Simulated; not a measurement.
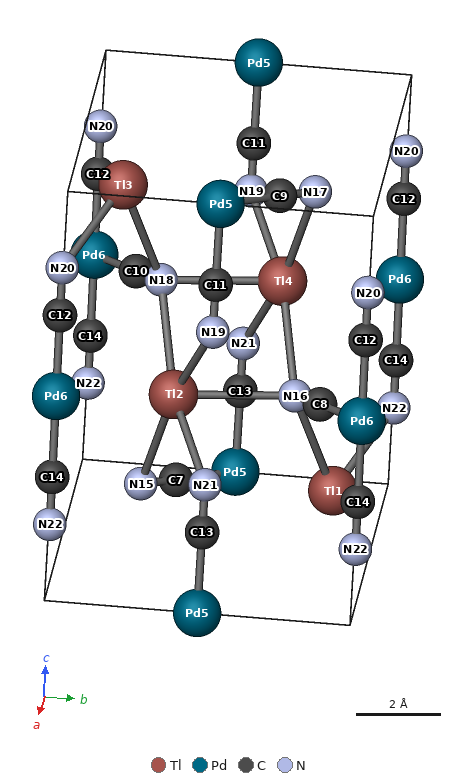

*The input geometry (ball-and-stick view of the cell of the calculation, seen at an oblique angle; atoms are numbered from 1 in the order of the input).*

# Run report: Tl2PdC4N4, field-gradient calculation (part 1 of 2)

- system: Tl2PdC4N4 (P2₁/c, 22 atoms in the cell)
- method: DFT, PBE, plane waves, PAW, no spin polarisation

Figures and captions count atoms from 1; the log counts them from 0 in places.

## Output
```
band count auto-derived: 103 (N_el = 160.0; filled up to band 80; 102 by the electrons, moments and atoms)
Pd, Tl: output.efg is read without spin–orbit coupling, which moves field gradients at and beside such atoms by some per cent and up to a factor of two; PAW files take it under magnetization.noncollinear and magnetization.spin_orbit
Engine: dft, aarch64-unknown-linux-gnu
Pseudopotentials: kind: paw
Pseudopotential: Tl, paw, valence charge 13, recommended cutoff 420 eV (normal), Tl.paw
Pseudopotential: Pd, paw, valence charge 18, recommended cutoff 420 eV (normal), Pd.paw
Pseudopotential: C, paw, valence charge 4, recommended cutoff 420 eV (normal), C.paw
Pseudopotential: N, paw, valence charge 5, recommended cutoff 420 eV (normal), N.paw
Functional definition: PBE
  parameter kappa = 0.804
  parameter beta = 0.06672455060314922
  exchange = pbe_x(kappa = kappa, mu = beta*pi^2/3)
  correlation = pbe_c(beta = beta)
Crystal: 22 atoms, lattice volume = 433.132 Å³
Basis set: ecut = 420 eV, 8463 PW (Γ), exchange–correlation on 90×100×144 points (8 copies of the dense FFT grid, shifted against one another)
Bands: 103, of which v1, the nominal top of the filled ones, is band 80 counted from 1 (79 counted from 0)
Symmetry: 4 space group operations
Space group: P21/c (ITA 14), of the structure as read, at distance tolerance 7.6e-5 Å
k-points: 36 of 120
Non-local potential: Tl, projectors of the file, l = 0: 2, l = 1: 2, l = 2: 2, l = 3: 1
Non-local potential: Pd, projectors of the file, l = 0: 2, l = 1: 2, l = 2: 2, l = 3: 1
Non-local potential: C, projectors of the file, l = 0: 2, l = 1: 2, l = 2: 1
Non-local potential: N, projectors of the file, l = 0: 2, l = 1: 2, l = 2: 1
PAW form: soft (Blöchl's): semilocal exchange-correlation on the pseudo side does not see the compensation charge
PAW one-centre angular grid: Tl, 590 points (default); XC on 64 Gauss nodes
PAW one-centre angular grid: Pd, 590 points (default); XC on 64 Gauss nodes
PAW one-centre angular grid: C, 110 points (default); XC on 64 Gauss nodes
PAW one-centre angular grid: N, 110 points (default); XC on 64 Gauss nodes
Initial density: superposition of atomic densities (neutral atoms: chi_scale 0, normalization atom), corrected by the library's trained network
Initial wavefunctions: pseudopotential atomic-orbital guess
Functional: x = pbe(κ = 0.804, μ = 0.2195149727645171), c = pbe(β = 0.06672455060314922)
SCF iter   1: F=—  HF=-64796.324394 eV  |F-HF|=—  |Δ(HF+E_count)|=         —  Δρ=3.92e-3  dr2=7.21e-2  ethr=1.77e-3  ⟨swp⟩=6.0  Hψ=15750  notcnv=0  defer=19
preconditioner: auto → Resta (q_TF=auto, 2.311 Å⁻¹)  ε∞=4.4  [insulator: Δε(μ)=2.740 eV  Ē_g=11.637 eV  n_scr=96 (ndim 8)  ℏωp=21.4 eV  f_vac=0.133  ε∞_Penn≈4.4]
SCF iter   2: F=—  HF=-64796.338879 eV  |F-HF|=—  |Δ(HF+E_count)|=   1.45e-2  Δρ=2.17e-3  dr2=1.38e-2  ethr=4.51e-5  ⟨swp⟩=3.0  Hψ=6135  notcnv=0  defer=673
SCF iter   3: F=—  HF=-64796.343105 eV  |F-HF|=—  |Δ(HF+E_count)|=   4.23e-3  Δρ=9.51e-4  dr2=3.31e-3  ethr=8.65e-6  ⟨swp⟩=3.0  Hψ=4790  notcnv=0  defer=673
SCF iter   4: F=—  HF=-64796.345185 eV  |F-HF|=—  |Δ(HF+E_count)|=   2.08e-3  Δρ=4.17e-4  dr2=7.12e-4  ethr=2.07e-6  ⟨swp⟩=2.0  Hψ=4750  notcnv=0  defer=673
SCF iter   5: F=—  HF=-64796.345629 eV  |F-HF|=—  |Δ(HF+E_count)|=   4.45e-4  Δρ=1.56e-4  dr2=1.32e-4  ethr=4.45e-7  ⟨swp⟩=2.0  Hψ=5784  notcnv=0  defer=673
SCF iter   6: F=—  HF=-64796.345647 eV  |F-HF|=—  |Δ(HF+E_count)|=   1.83e-5  Δρ=4.43e-5  dr2=1.07e-5  ethr=8.26e-8  ⟨swp⟩=2.0  Hψ=5782  notcnv=0  defer=673
SCF iter   7: F=—  HF=-64796.345499 eV  |F-HF|=—  |Δ(HF+E_count)|=   1.48e-4  Δρ=8.75e-6  dr2=5.44e-7  ethr=6.72e-9  ⟨swp⟩=2.2  Hψ=5314  notcnv=0  defer=673
SCF iter   8: F=-64796.345500 eV  HF=-64796.345500 eV  |F-HF|=3.71e-8  |Δ(HF+E_count)|=   8.39e-7  Δρ=2.34e-6  dr2=3.77e-8  ethr=6.25e-11  ⟨swp⟩=11.2  Hψ=26325  notcnv=0
SCF 1 converged in 8 iterations: F = -64796.345500 eV  dr2 = 3.77e-8
  greatest PAW one-centre occupation: 0.999 electrons in one spin orbital (limit 2), on the Pd atom at site 5 (counted from 0), in its partial waves of l = 0
```

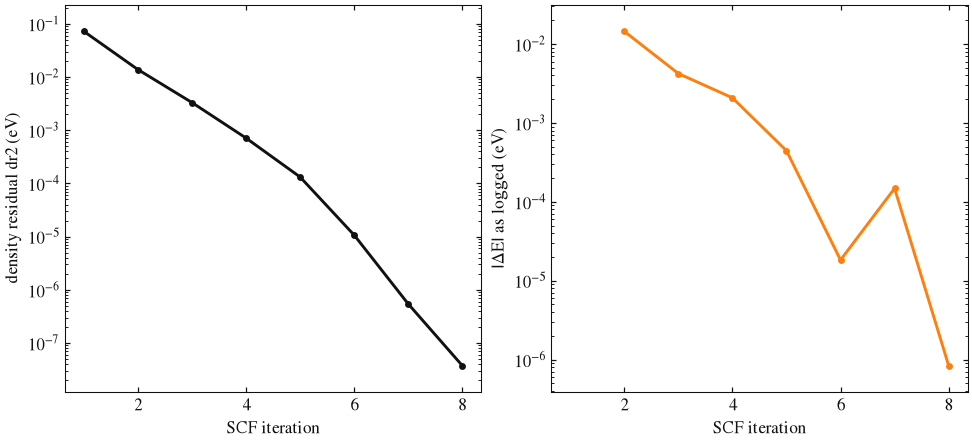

*Convergence of the self-consistent field: density residual dr2 and size of the energy change against the SCF iteration.*

The residual falls at every step.

```
SCF converged after 8 iterations
Free energy (F): -64796.345500 eV
Harris-Foulkes:  -64796.345500 eV  (|F-HF|=3.71e-8)
Internal energy: -64796.345500 eV  (E = F + TS)
E sigma→0 (E₀):  -64796.345500 eV
Fermi energy:    2.690227 eV
--- Per-component energies (eV) ---
  E_band       = -1401.801214
  E_kinetic    = 4057.411908
  E_local      = -15689.781734  (includes V_loc(G=0)·N_el)
  E_nonlocal   = 2304.178348
  E_hartree    = 5952.812334
  E_xc         = -2103.079336
  E_vxc        = -2044.742677  (∫ρ·V_xc dr)
  E_paw        = -49955.078927  (= ΣΔE_a)
  E_vpaw       = -1934.492470  (= ΣTr[D̂ρ^β])
  E_aug_tail   = 0.001329  (compensation charges beyond the density's cutoff)
  E_ewald      = -9362.809420
  E_smearing   = -0.000000  (= −TS)
  E_closure    = 0.000000  (closes the sum)
  Σ components = -64796.345500   (vs F -64796.345500, Δ=0.00e0)
--- Forces (eV/Å), atoms counted from 1 ---
  atom   1  Tl    -0.01073439     0.00313733    -0.00053066
  atom   2  Tl     0.01073439     0.00313733     0.00053066
  atom   3  Tl     0.01073439    -0.00313733     0.00053066
  atom   4  Tl    -0.01073439    -0.00313733    -0.00053066
  atom   5  Pd    -0.00000000     0.00000000    -0.00000000
  atom   6  Pd     0.00000000     0.00000000     0.00000000
  atom   7  C      0.01116147     0.00693485     0.01678318
  atom   8  C     -0.01116147     0.00693485    -0.01678318
  atom   9  C     -0.01116147    -0.00693485    -0.01678318
  atom  10  C      0.01116147    -0.00693485     0.01678318
  atom  11  C      0.00163137     0.00535748     0.00700609
  atom  12  C     -0.00163137     0.00535748    -0.00700609
  atom  13  C     -0.00163137    -0.00535748    -0.00700609
  atom  14  C      0.00163137    -0.00535748     0.00700609
  atom  15  N     -0.00914903    -0.00706938    -0.00897992
  atom  16  N      0.00914903    -0.00706938     0.00897992
  atom  17  N      0.00914903     0.00706938     0.00897992
  atom  18  N     -0.00914903     0.00706938    -0.00897992
  atom  19  N     -0.00077660    -0.00154194     0.00463205
  atom  20  N      0.00077660    -0.00154194    -0.00463205
  atom  21  N      0.00077660     0.00154194    -0.00463205
  atom  22  N     -0.00077660     0.00154194     0.00463205
  max |Σ_I F_I| component: 4.34e-18 eV/Å
--- Stress (GPa, compression-positive) ---
        1.234695      -0.000000       0.071918
       -0.000000       1.105555       0.000000
        0.071918       0.000000       0.934153
  P = ⅓ Tr σ = 1.0915 GPa (10.915 kbar)
--- PAW observables at the nuclei: V_zz in 10²¹ V/m², potentials from the cell's mean, atoms counted from 1 ---
  atom   1  Tl V_zz =    +1.902369   η = 0.9662   by run symmetry: allowed
            electrostatic potential = -17126.814956 V   contact ρ = 15284049.007262 e/Å³
  atom   2  Tl V_zz =    +1.902369   η = 0.9662   by run symmetry: allowed
            electrostatic potential = -17126.814956 V   contact ρ = 15284049.007262 e/Å³
  atom   3  Tl V_zz =    +1.902369   η = 0.9662   by run symmetry: allowed
            electrostatic potential = -17126.814956 V   contact ρ = 15284049.007262 e/Å³
  atom   4  Tl V_zz =    +1.902369   η = 0.9662   by run symmetry: allowed
            electrostatic potential = -17126.814956 V   contact ρ = 15284049.007262 e/Å³
  atom   5  Pd V_zz =   +13.750089   η = 0.0200   by run symmetry: allowed   C_q = +219.4339 MHz
            electrostatic potential = -7238.288582 V   contact ρ = 865687.851415 e/Å³
  atom   6  Pd V_zz =   +13.750089   η = 0.0200   by run symmetry: allowed   C_q = +219.4339 MHz
            electrostatic potential = -7238.288582 V   contact ρ = 865687.851415 e/Å³
  atom   7  C  V_zz =    -5.047451   η = 0.0295   by run symmetry: allowed
            electrostatic potential = -412.172498 V   contact ρ = 871.035603 e/Å³
  atom   8  C  V_zz =    -5.047451   η = 0.0295   by run symmetry: allowed
            electrostatic potential = -412.172498 V   contact ρ = 871.035603 e/Å³
  atom   9  C  V_zz =    -5.047451   η = 0.0295   by run symmetry: allowed
            electrostatic potential = -412.172498 V   contact ρ = 871.035603 e/Å³
  atom  10  C  V_zz =    -5.047451   η = 0.0295   by run symmetry: allowed
            electrostatic potential = -412.172498 V   contact ρ = 871.035603 e/Å³
  atom  11  C  V_zz =    -4.889414   η = 0.0594   by run symmetry: allowed
            electrostatic potential = -412.269085 V   contact ρ = 870.940642 e/Å³
  atom  12  C  V_zz =    -4.889414   η = 0.0594   by run symmetry: allowed
            electrostatic potential = -412.269085 V   contact ρ = 870.940642 e/Å³
  atom  13  C  V_zz =    -4.889414   η = 0.0594   by run symmetry: allowed
            electrostatic potential = -412.269085 V   contact ρ = 870.940642 e/Å³
  atom  14  C  V_zz =    -4.889414   η = 0.0594   by run symmetry: allowed
            electrostatic potential = -412.269085 V   contact ρ = 870.940642 e/Å³
  atom  15  N  V_zz =    -7.123376   η = 0.1202   by run symmetry: allowed   C_q = -3.5206 MHz
            electrostatic potential = -511.830287 V   contact ρ = 1418.204198 e/Å³
  atom  16  N  V_zz =    -7.123376   η = 0.1202   by run symmetry: allowed   C_q = -3.5206 MHz
            electrostatic potential = -511.830287 V   contact ρ = 1418.204198 e/Å³
  atom  17  N  V_zz =    -7.123376   η = 0.1202   by run symmetry: allowed   C_q = -3.5206 MHz
            electrostatic potential = -511.830287 V   contact ρ = 1418.204198 e/Å³
  atom  18  N  V_zz =    -7.123376   η = 0.1202   by run symmetry: allowed   C_q = -3.5206 MHz
            electrostatic potential = -511.830287 V   contact ρ = 1418.204198 e/Å³
  atom  19  N  V_zz =    -6.678492   η = 0.1745   by run symmetry: allowed   C_q = -3.3008 MHz
            electrostatic potential = -511.913113 V   contact ρ = 1417.946325 e/Å³
  atom  20  N  V_zz =    -6.678492   η = 0.1745   by run symmetry: allowed   C_q = -3.3008 MHz
            electrostatic potential = -511.913113 V   contact ρ = 1417.946325 e/Å³
  atom  21  N  V_zz =    -6.678492   η = 0.1745   by run symmetry: allowed   C_q = -3.3008 MHz
            electrostatic potential = -511.913113 V   contact ρ = 1417.946325 e/Å³
  atom  22  N  V_zz =    -6.678492   η = 0.1745   by run symmetry: allowed   C_q = -3.3008 MHz
            electrostatic potential = -511.913113 V   contact ρ = 1417.946325 e/Å³
--- Band table (eV; the first three rows and the last of 36) ---
  k-point 0: bands = ["-81.6442", "-81.6442", "-47.6075", "-47.6075", "-47.5932", "-47.5932", "-46.8241", "-46.8241", "-13.6560", "-13.6065", "-13.5846", "-13.5841", "-13.4890", "-13.4677", "-13.4583", "-13.4399", "-6.5044", "-6.4967", "-6.4824", "-6.4759", "-6.4558", "-6.4528", "-6.4449", "-6.4438", "-6.4345", "-6.4271", "-6.4212", "-6.4181", "-6.4064", "-6.4021", "-6.3995", "-6.3946", "-6.3920", "-6.3882", "-6.3637", "-6.3574", "-4.5030", "-4.3791", "-4.0642", "-4.0389", "-2.5790", "-2.4378", "-2.2765", "-2.2704", "-2.0124", "-1.9236", "-1.5259", "-1.4034", "-1.2509", "-1.0291", "-0.8145", "-0.7049", "-0.5867", "-0.5084", "-0.4710", "-0.3006", "-0.2382", "-0.1634", "0.0738", "0.1205", "0.2076", "0.2398", "0.4240", "0.4833", "0.6226", "0.6492", "0.8582", "0.8886", "0.9372", "0.9909", "1.1027", "1.2268", "1.3020", "1.3363", "1.3892", "1.4800", "1.5557", "1.6171", "2.4376", "2.6769", "6.1622", "6.2198", "6.7807", "6.7975", "7.1809", "7.6447", "7.6699", "7.7920", "7.9701", "8.0611", "8.0865", "8.2868", "8.4643", "8.5259", "8.5898", "8.6609", "8.7789", "8.8950", "8.9206", "9.1487", "9.2774", "9.4227", "9.5529"]
  k-point 1: bands = ["-81.6442", "-81.6442", "-47.6075", "-47.6075", "-47.5933", "-47.5932", "-46.8241", "-46.8241", "-13.6398", "-13.6257", "-13.5846", "-13.5832", "-13.4798", "-13.4756", "-13.4527", "-13.4450", "-6.5016", "-6.4991", "-6.4813", "-6.4776", "-6.4541", "-6.4530", "-6.4448", "-6.4440", "-6.4332", "-6.4309", "-6.4203", "-6.4188", "-6.4063", "-6.4039", "-6.3959", "-6.3949", "-6.3916", "-6.3896", "-6.3620", "-6.3594", "-4.4402", "-4.3961", "-4.0329", "-4.0179", "-2.8327", "-2.7525", "-2.3242", "-2.2713", "-1.7264", "-1.6219", "-1.4904", "-1.3646", "-1.2540", "-1.1278", "-0.6614", "-0.5910", "-0.5706", "-0.5234", "-0.4268", "-0.2814", "-0.2010", "-0.1174", "-0.0198", "0.0914", "0.1292", "0.2748", "0.3351", "0.3754", "0.5816", "0.6633", "0.7969", "0.8181", "0.8729", "0.9011", "1.0619", "1.1794", "1.2785", "1.3158", "1.3566", "1.4505", "1.7765", "1.7947", "2.5004", "2.6195", "6.1260", "6.2229", "6.8148", "6.8975", "7.3904", "7.5402", "7.6977", "7.7708", "7.8478", "8.0160", "8.1247", "8.1877", "8.4413", "8.4779", "8.5852", "8.5925", "8.7295", "8.8557", "8.9051", "9.0214", "9.3427", "9.5785", "9.6367"]
```

The run behind this (22 atoms in its input) took 2.4 min on 2 threads of Arm Neoverse N1, with a peak memory of 1.6 GiB. Command: `dft run input.yaml --threads 2 --pin off --max-ram 5120MiB --backend cpu --events-out ev --progress --plain --runs-dir out`. The host was shared, so the time is rough. The program was a development build.
